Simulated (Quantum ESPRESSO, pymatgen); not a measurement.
## CaF2 (fluorite): relaxed cells against the measured structure

The experiment: a structure determination of CaF2 (fluorite) (doi:10.1107/S1600576714003379, 2014; from the Crystallography Open Database) gives coordinates of symmetry Fm-3m and, in the standard setting, a = 5.4632 Å, at 298 K. The entry comes from a compilation or from a paper whose title names another subject. Of 3 other database entries left by a screen for date, conditions and known doubts (one for each paper, copies merged, outliers from papers on other subjects dropped), 3 agree within 0.3 % on the edges; their volumes differ by -0.1 to 0.0 %. The calculations give a static lattice, without the thermal and zero-point expansion that the measured cell holds, so a cell somewhat smaller than measured can be the better one. The base settings aren't converged: a higher cutoff moves the PBE volume by +0.6 %. How near does each level of theory come, and at what cost?

Method: plane-wave DFT, scalar-relativistic, without spin-orbit coupling; levels PBE, PBEsol, LDA, vdW-DF-cx, rev-vdW-DF2 and PBE-D3(BJ), program as each step says, in Quantum ESPRESSO 7.5.

## 1. Starting point

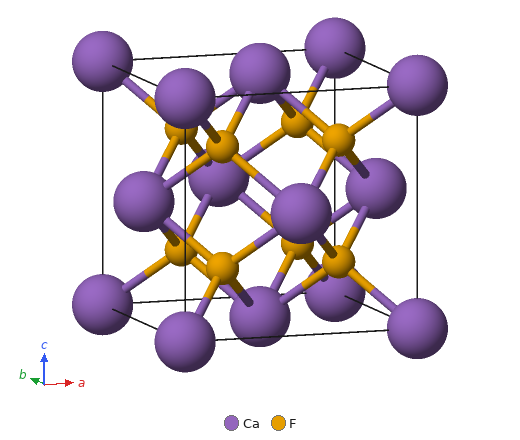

The starting structure, seen slightly off an axis (calcium purple, fluorine orange). This picture shows the conventional cell, with its axes. Some periodic images of atoms are drawn too.

Structure file:

```cif
data_structure
_symmetry_space_group_name_H-M 'P 1'
_symmetry_Int_Tables_number 1
_cell_length_a 3.8631
_cell_length_b 3.8631
_cell_length_c 3.8631
_cell_angle_alpha 60.000
_cell_angle_beta 60.000
_cell_angle_gamma 60.000
_cell_volume 40.76
loop_
_atom_site_label
_atom_site_type_symbol
_atom_site_fract_x
_atom_site_fract_y
_atom_site_fract_z
_atom_site_occupancy
Ca1 Ca 0.00000 0.00000 0.00000 1
F2 F 0.25000 0.25000 0.25000 1
F3 F 0.75000 0.75000 0.75000 1
```

## 2. PBE, the base run (Quantum ESPRESSO, GBRV 1.5 ultrasoft)

PBE is the base level; it sets the cell against which the other runs are read. The cutoff is 544 eV.

Input file pw.in:

```
&control
  calculation = 'vc-relax'
  pseudo_dir = './'
  outdir = './tmp'
  disk_io = 'none'
  tstress = .true.
  tprnfor = .true.
  forc_conv_thr = 3.89e-04
  etot_conv_thr = 1.0e-4
  nstep = 60
/
&system
  ibrav = 0
  nat = 3
  ntyp = 2
  ecutwfc = 40
  ecutrho = 240
  occupations = 'smearing'
  smearing = 'fd'
  degauss = 0.00367
/
&electrons
  conv_thr = 1.5e-08
  mixing_beta = 0.4
  electron_maxstep = 120
/
&ions
/
&cell
  press_conv_thr = 0.15
/
ATOMIC_SPECIES
  Ca 40.078 ca_pbe_v1.uspp.F.UPF
  F 18.998 f_pbe_v1.4.uspp.F.UPF
CELL_PARAMETERS angstrom
  0.00000000 2.73160450 2.73160450
  2.73160450 0.00000000 2.73160450
  2.73160450 2.73160450 0.00000000
ATOMIC_POSITIONS crystal
  Ca 0.00000000 0.00000000 0.00000000
  F 0.25000000 0.25000000 0.25000000
  F 0.75000000 0.75000000 0.75000000
K_POINTS automatic
  8 8 8 0 0 0
```

The run is started by

```bash
> OMP_NUM_THREADS=1 mpirun -n 4 pw.x -nk 4 -in pw.in > pw.x.log
```

The log of the run:

```text
Program PWSCF v.7.5 starts

     This program is part of the open-source Quantum ESPRESSO suite
     for quantum simulation of materials; please cite
         "P. Giannozzi et al., J. Phys.:Condens. Matter 21 395502 (2009);
         "P. Giannozzi et al., J. Phys.:Condens. Matter 29 465901 (2017);
         "P. Giannozzi et al., J. Chem. Phys. 152 154105 (2020);
          URL
     in publications or presentations arising from this work. More details at

     Parallel version (MPI & OpenMP), running on       4 processor cores
     Number of MPI processes:                 4
     Threads/MPI process:                     1

     MPI processes distributed on     1 nodes
     188194 MiB available memory on the printing compute node when the environment starts

     Current dimensions of program PWSCF are:
     Max number of different atomic species (ntypx) = 10
     Max number of k-points (npk) =  40000
     Max angular momentum in pseudopotentials (lmaxx) =  4
     Message from routine setup:
     using ibrav=0 with symmetry is DISCOURAGED, use correct ibrav instead

     K-points division:     npool     =       4
     Subspace diagonalization in iterative solution of the eigenvalue problem:
     a serial algorithm will be used

     G-vector sticks info
     --------------------
     sticks:   dense  smooth     PW     G-vecs:    dense   smooth      PW
     Sum         871     583    187                17153     9377    1687

     Using Slab Decomposition

     bravais-lattice index     =            0
     lattice parameter (alat)  =       7.3001  a.u.
     unit-cell volume          =     275.0933 (a.u.)^3
     number of atoms/cell      =            3
     number of atomic types    =            2
     number of electrons       =        24.00
     number of Kohn-Sham states=           16
     kinetic-energy cutoff     =      40.0000  Ry
     charge density cutoff     =     240.0000  Ry
     scf convergence threshold =      1.5E-08
     mixing beta               =       0.4000
     number of iterations used =            8  plain     mixing
     energy convergence thresh.=      1.0E-04
     force convergence thresh. =      3.9E-04
     press convergence thresh. =      1.5E-01
     Exchange-correlation=  SLA  PW   PBX  PBC
                           (   1   4   3   4   0   0   0)
     nstep                     =           60

     celldm(1)=   7.300148  celldm(2)=   0.000000  celldm(3)=   0.000000
     celldm(4)=   0.000000  celldm(5)=   0.000000  celldm(6)=   0.000000

     crystal axes: (cart. coord. in units of alat)
               a(1) = (   0.000000   0.707107   0.707107 )
               a(2) = (   0.707107   0.000000   0.707107 )
               a(3) = (   0.707107   0.707107   0.000000 )

     reciprocal axes: (cart. coord. in units 2 pi/alat)
               b(1) = ( -0.707107  0.707107  0.707107 )
               b(2) = (  0.707107 -0.707107  0.707107 )
               b(3) = (  0.707107  0.707107 -0.707107 )

     PseudoPot. # 1 for Ca read from file:
     ./ca_pbe_v1.uspp.F.UPF
     Pseudo is Ultrasoft + core correction, Zval = 10.0
     Generated by new atomic code, or converted to UPF format
     Using radial grid of  845 points,  6 beta functions with:
                l(1) =   0
                l(2) =   0
                l(3) =   1
                l(4) =   1
                l(5) =   2
                l(6) =   2
     Q(r) pseudized with  8 coefficients,  rinner =    1.500   1.500   1.500
                                                       1.500   1.500

     PseudoPot. # 2 for F  read from file:
     ./f_pbe_v1.4.uspp.F.UPF
     Pseudo is Ultrasoft, Zval =  7.0
     Generated by new atomic code, or converted to UPF format
     Using radial grid of  799 points,  4 beta functions with:
                l(1) =   0
                l(2) =   0
                l(3) =   1
                l(4) =   1
     Q(r) pseudized with  8 coefficients,  rinner =    0.950   0.950   0.950

     atomic species   valence    mass     pseudopotential
     Ca               10.00    40.07800     Ca( 1.00)
     F                 7.00    18.99800     F ( 1.00)

     48 Sym. Ops., with inversion, found

   Cartesian axes

     site n.     atom                  positions (alat units)
         1        Ca     tau(   1) = (   0.0000000   0.0000000   0.0000000  )
         2        F      tau(   2) = (   0.3535534   0.3535534   0.3535534  )
         3        F      tau(   3) = (   1.0606602   1.0606602   1.0606602  )

     number of k points=    29  Fermi-Dirac smearing, width (Ry)=  0.0037
     [... k-point list left out ...]

     Dense  grid:    17153 G-vectors     FFT dimensions: (  36,  36,  36)

     Smooth grid:     9377 G-vectors     FFT dimensions: (  30,  30,  30)

     Estimated max dynamical RAM per process >      32.22 MB

     Estimated total dynamical RAM >     116.31 MB

     Initial potential from superposition of free atoms

     starting charge      23.9945, renormalised to      24.0000
     Starting wfcs are   18 randomized atomic wfcs

     total cpu time spent up to now is        1.0 secs

     per-process dynamical memory:    23.3 Mb

     Self-consistent Calculation

     iteration #  1     ecut=    40.00 Ry     beta= 0.40
     Davidson diagonalization with overlap
[...]
number of electrons       =        24.00
     number of Kohn-Sham states=           16
     kinetic-energy cutoff     =      40.0000  Ry
     charge density cutoff     =     240.0000  Ry
     scf convergence threshold =      1.5E-10
     mixing beta               =       0.4000
     number of iterations used =            8  plain     mixing
     press convergence thresh. =      1.5E-01
     Exchange-correlation=  SLA  PW   PBX  PBC
                           (   1   4   3   4   0   0   0)

     celldm(1)=   7.300148  celldm(2)=   0.000000  celldm(3)=   0.000000
     celldm(4)=   0.000000  celldm(5)=   0.000000  celldm(6)=   0.000000

     crystal axes: (cart. coord. in units of alat)
               a(1) = (  -0.000000   0.711670   0.711670 )
               a(2) = (   0.711670  -0.000000   0.711670 )
               a(3) = (   0.711670   0.711670  -0.000000 )

     reciprocal axes: (cart. coord. in units 2 pi/alat)
               b(1) = ( -0.702573  0.702573  0.702573 )
               b(2) = (  0.702573 -0.702573  0.702573 )
               b(3) = (  0.702573  0.702573 -0.702573 )

     PseudoPot. # 1 for Ca read from file:
     ./ca_pbe_v1.uspp.F.UPF
     Pseudo is Ultrasoft + core correction, Zval = 10.0
     Generated by new atomic code, or converted to UPF format
     Using radial grid of  845 points,  6 beta functions with:
[...]
l(6) =   2
     Q(r) pseudized with  8 coefficients,  rinner =    1.500   1.500   1.500
                                                       1.500   1.500

     PseudoPot. # 2 for F  read from file:
     ./f_pbe_v1.4.uspp.F.UPF
     Pseudo is Ultrasoft, Zval =  7.0
     Generated by new atomic code, or converted to UPF format
     Using radial grid of  799 points,  4 beta functions with:
                l(1) =   0
                l(2) =   0
                l(3) =   1
                l(4) =   1
     Q(r) pseudized with  8 coefficients,  rinner =    0.950   0.950   0.950

     atomic species   valence    mass     pseudopotential
     Ca               10.00    40.07800     Ca( 1.00)
     F                 7.00    18.99800     F ( 1.00)

     48 Sym. Ops., with inversion, found

   Cartesian axes

     site n.     atom                  positions (alat units)
         1        Ca     tau(   1) = (   0.0000000  -0.0000000  -0.0000000  )
         2        F      tau(   2) = (   0.3558349   0.3558349   0.3558349  )
         3        F      tau(   3) = (   1.0675046   1.0675046   1.0675046  )

     number of k points=    29  Fermi-Dirac smearing, width (Ry)=  0.0037
     [... k-point list left out ...]

     Dense  grid:    17573 G-vectors     FFT dimensions: (  40,  40,  40)

     Smooth grid:     9577 G-vectors     FFT dimensions: (  30,  30,  30)

     Estimated max dynamical RAM per process >      34.24 MB

     Estimated total dynamical RAM >     124.10 MB

     Initial potential from superposition of free atoms

     starting charge      23.9945, renormalised to      24.0000
     Starting wfcs are   18 randomized atomic wfcs

[...]
per-process dynamical memory:    37.3 Mb

     Self-consistent Calculation

[...]
total energy              =    -172.70929507 Ry
[...]
iteration #  7     ecut=    40.00 Ry     beta= 0.40
     Davidson diagonalization with overlap
     ethr =  2.96E-07,  avg # of iterations =  2.0

     total cpu time spent up to now is        9.4 secs

     total energy              =    -172.70930506 Ry
     estimated scf accuracy    <       0.00000110 Ry

     iteration #  8     ecut=    40.00 Ry     beta= 0.40
     Davidson diagonalization with overlap
     ethr =  4.59E-09,  avg # of iterations =  3.7

     total cpu time spent up to now is        9.6 secs

     total energy              =    -172.70930543 Ry
     estimated scf accuracy    <          1.3E-09 Ry

     iteration #  9     ecut=    40.00 Ry     beta= 0.40
     Davidson diagonalization with overlap
     ethr =  5.54E-12,  avg # of iterations =  5.0

     total cpu time spent up to now is        9.9 secs

     total energy              =    -172.70930541 Ry
     estimated scf accuracy    <       0.00000013 Ry

     iteration # 10     ecut=    40.00 Ry     beta= 0.40
     Davidson diagonalization with overlap
     ethr =  5.54E-12,  avg # of iterations =  5.0

     total cpu time spent up to now is       10.2 secs

     total energy              =    -172.70930542 Ry
     estimated scf accuracy    <          6.7E-09 Ry

     iteration # 11     ecut=    40.00 Ry     beta= 0.40
     Davidson diagonalization with overlap
     ethr =  5.54E-12,  avg # of iterations =  3.0

     total cpu time spent up to now is       10.4 secs

     End of self-consistent calculation
     [... eigenvalues left out ...]
     the Fermi energy is     8.7178 ev

!    total energy              =    -172.70930543 Ry
     estimated scf accuracy    <          6.9E-12 Ry
     smearing contrib. (-TS)   =      -0.00000000 Ry
     internal energy E=F+TS    =    -172.70930543 Ry

     The total energy is F=E-TS. E is the sum of the following terms:
     one-electron contribution =     -69.52345694 Ry
     hartree contribution      =      46.91549238 Ry
     xc contribution           =     -30.84548870 Ry
     ewald contribution        =    -119.25585217 Ry

     convergence has been achieved in  11 iterations

     Forces acting on atoms (cartesian axes, Ry/au):

     atom    1 type  1   force =    -0.00000000   -0.00000000    0.00000000
     atom    2 type  2   force =     0.00000000   -0.00000000   -0.00000000
     atom    3 type  2   force =    -0.00000000    0.00000000    0.00000000

     Total force =     0.000000     Total SCF correction =     0.000000

     Computing stress (Cartesian axis) and pressure

          total   stress  (Ry/bohr**3)                   (kbar)     P=        1.06
   0.00000719   0.00000000  -0.00000000            1.06        0.00       -0.00
   0.00000000   0.00000719  -0.00000000            0.00        1.06       -0.00
   0.00000000  -0.00000000   0.00000719            0.00       -0.00        1.06

     Message from routine punch:
     Nothing written, as per user request (disk_io='none')

     [... timings left out ...]
=------------------------------------------------------------------------------=
   JOB DONE.
=------------------------------------------------------------------------------=
```

Run time: 12 s. Hardware: 4 MPI ranks of Intel Xeon Platinum 8488C (Sapphire Rapids), shared host; peak memory 0.32 GiB.

Step by step:

```tsv
step	energy less that of the first step (eV)	largest force (eV/Å)	volume (Å³)
1	0.0000	0.0000	40.76
2	-0.0029	0.0000	41.12
3	-0.0042	0.0000	41.52
4	-0.0042	0.0000	41.56
5	-0.0064	0.0000	41.56
```

```tsv
conventional cell, symmetrised	before	after	change
a (Å)	5.463	5.498	+0.6 %
b (Å)	5.463	5.498	+0.6 %
c (Å)	5.463	5.498	+0.6 %
volume (Å³/atom)	13.59	13.85	+1.9 %
```

Final coordinates:

```
CELL_PARAMETERS angstrom
0.00000 2.74923 2.74923
2.74923 0.00000 2.74923
2.74923 2.74923 0.00000
ATOMIC_POSITIONS crystal
Ca 0.00000 0.00000 0.00000
F 0.25000 0.25000 0.25000
F 0.75000 0.75000 0.75000
```

Quantum ESPRESSO ends a cell relaxation with one calculation on a basis chosen anew, whose energy isn't comparable with those of the walk. The program keeps the symmetry of the start, so no distortion to lower symmetry was tested.

Conventional cell: a = 5.4985 Å (+0.65 %); volume 13.853 Å³ an atom.

PBE: volume error +1.9 %.

## 3. PBEsol

PBEsol was built with lattice constants of solids in mind.

pw.in, as its differences from that of step 2:

```diff
@@ -32,4 +32,4 @@
 ATOMIC_SPECIES
-  Ca 40.078 ca_pbe_v1.uspp.F.UPF
-  F 18.998 f_pbe_v1.4.uspp.F.UPF
+  Ca 40.078 ca_pbesol_v1.uspp.F.UPF
+  F 18.998 f_pbesol_v1.4.uspp.F.UPF
 CELL_PARAMETERS angstrom
```

The log of the run:

```text
[banner, memory and clock lines left out]
Program PWSCF v.7.5 starts

          URL

     Message from routine setup:
     using ibrav=0 with symmetry is DISCOURAGED, use correct ibrav instead

     G-vector sticks info

     bravais-lattice index     =            0
     lattice parameter (alat)  =       7.3001  a.u.
     unit-cell volume          =     275.0933 (a.u.)^3
     number of atoms/cell      =            3
[...]
Total force =     0.000000     Total SCF correction =     0.000000

     Computing stress (Cartesian axis) and pressure

          total   stress  (Ry/bohr**3)                   (kbar)     P=       -1.16
[...]
0.00000000  -0.00000786   0.00000000            0.00       -1.16        0.00
   0.00000000   0.00000000  -0.00000786            0.00        0.00       -1.16

     Message from routine punch:
     Nothing written, as per user request (disk_io='none')

     [... timings left out ...]
[key lines of the parts left out:]
!    total energy              =    -172.42682490 Ry
the Fermi energy is     9.4326 ev
convergence has been achieved in  11 iterations
```

Run time: 10 s. Hardware: 4 MPI ranks; peak memory 0.31 GiB; 38 s of CPU time.

Conventional cell: a = 5.4139 Å (-0.90 %); volume 13.224 Å³ an atom.

PBEsol: volume error -2.7 %, against +1.9 % for PBE; the edges move by 1.54 % at most.

## 4. LDA

The local density approximation comes next; it usually gives cells that are too small.

pw.in, as its differences from that of step 3:

```diff
@@ -32,4 +32,4 @@
 ATOMIC_SPECIES
-  Ca 40.078 ca_pbesol_v1.uspp.F.UPF
-  F 18.998 f_pbesol_v1.4.uspp.F.UPF
+  Ca 40.078 ca_lda_v1.uspp.F.UPF
+  F 18.998 f_lda_v1.4.uspp.F.UPF
 CELL_PARAMETERS angstrom
```

The log of the run:

```text
[banner, memory and clock lines left out]
Program PWSCF v.7.5 starts

          URL

     Message from routine setup:
     using ibrav=0 with symmetry is DISCOURAGED, use correct ibrav instead

     G-vector sticks info

     bravais-lattice index     =            0
     lattice parameter (alat)  =       7.3001  a.u.
     unit-cell volume          =     275.0933 (a.u.)^3
     number of atoms/cell      =            3
[...]
Total force =     0.000000     Total SCF correction =     0.000000

     Computing stress (Cartesian axis) and pressure

          total   stress  (Ry/bohr**3)                   (kbar)     P=       -2.78
[...]
-0.00000000  -0.00001888  -0.00000000           -0.00       -2.78       -0.00
  -0.00000000  -0.00000000  -0.00001888           -0.00       -0.00       -2.78

     Message from routine punch:
     Nothing written, as per user request (disk_io='none')

     [... timings left out ...]
[key lines of the parts left out:]
!    total energy              =    -172.59388813 Ry
the Fermi energy is    10.0365 ev
convergence has been achieved in  11 iterations
```

Wall time 12 s (4 MPI ranks); peak memory 0.31 GiB; 45 s of CPU time.

Conventional cell: a = 5.3240 Å (-2.55 %); volume 12.575 Å³ an atom.

LDA: volume error -7.5 %, against +1.9 % for PBE; the edges move by 3.17 % at most.

## 5. vdW-DF-cx

vdW-DF-cx is a nonlocal functional that holds dispersion in the density itself; it runs on the PBE potentials.

pw.in, as its differences from that of step 4:

```diff
@@ -20,2 +20,3 @@
   degauss = 0.00367
+  input_dft = 'vdw-df-cx'
 /
@@ -32,4 +33,4 @@
 ATOMIC_SPECIES
-  Ca 40.078 ca_lda_v1.uspp.F.UPF
-  F 18.998 f_lda_v1.4.uspp.F.UPF
+  Ca 40.078 ca_pbe_v1.uspp.F.UPF
+  F 18.998 f_pbe_v1.4.uspp.F.UPF
 CELL_PARAMETERS angstrom
```

The log of the run:

```text
[banner, memory and clock lines left out]
Program PWSCF v.7.5 starts

          URL

     IMPORTANT: XC functional enforced from input :
     Exchange-correlation= VDW-DF-CX
                           (   1   4  27   0   1   0   0)
     Any further DFT definition will be discarded
     Please, verify this is what you really want

     Message from routine setup:
     using ibrav=0 with symmetry is DISCOURAGED, use correct ibrav instead

[...]
Message from routine punch:
     Nothing written, as per user request (disk_io='none')

     [... timings left out ...]
Note: The following floating-point exceptions are signalling: IEEE_UNDERFLOW_FLAG IEEE_DENORMAL
Note: The following floating-point exceptions are signalling: IEEE_UNDERFLOW_FLAG IEEE_DENORMAL
Note: The following floating-point exceptions are signalling: IEEE_UNDERFLOW_FLAG IEEE_DENORMAL
Note: The following floating-point exceptions are signalling: IEEE_UNDERFLOW_FLAG IEEE_DENORMAL
[key lines of the parts left out:]
!    total energy              =    -172.59910301 Ry
the Fermi energy is     9.2269 ev
convergence has been achieved in  10 iterations
```

It took 33 s on 4 MPI ranks; peak memory 0.41 GiB.

Conventional cell: a = 5.4416 Å (-0.39 %); volume 13.428 Å³ an atom.

vdW-DF-cx: volume error -1.2 %, against +1.9 % for PBE; the edges move by 1.03 % at most.

(Continued in part 2 of 2.)

[Logs are printed without paths, hosts, clocks, repeated set-up lines and the standing remarks that a program may print on its own settings, such as how far it seeks lower states.]

[Hosts, paths, dates, database ids (printed as entryN), source tags and the programs' standing remarks are cut or masked in the printed files.]

[Quantum ESPRESSO's closing line is left out.]
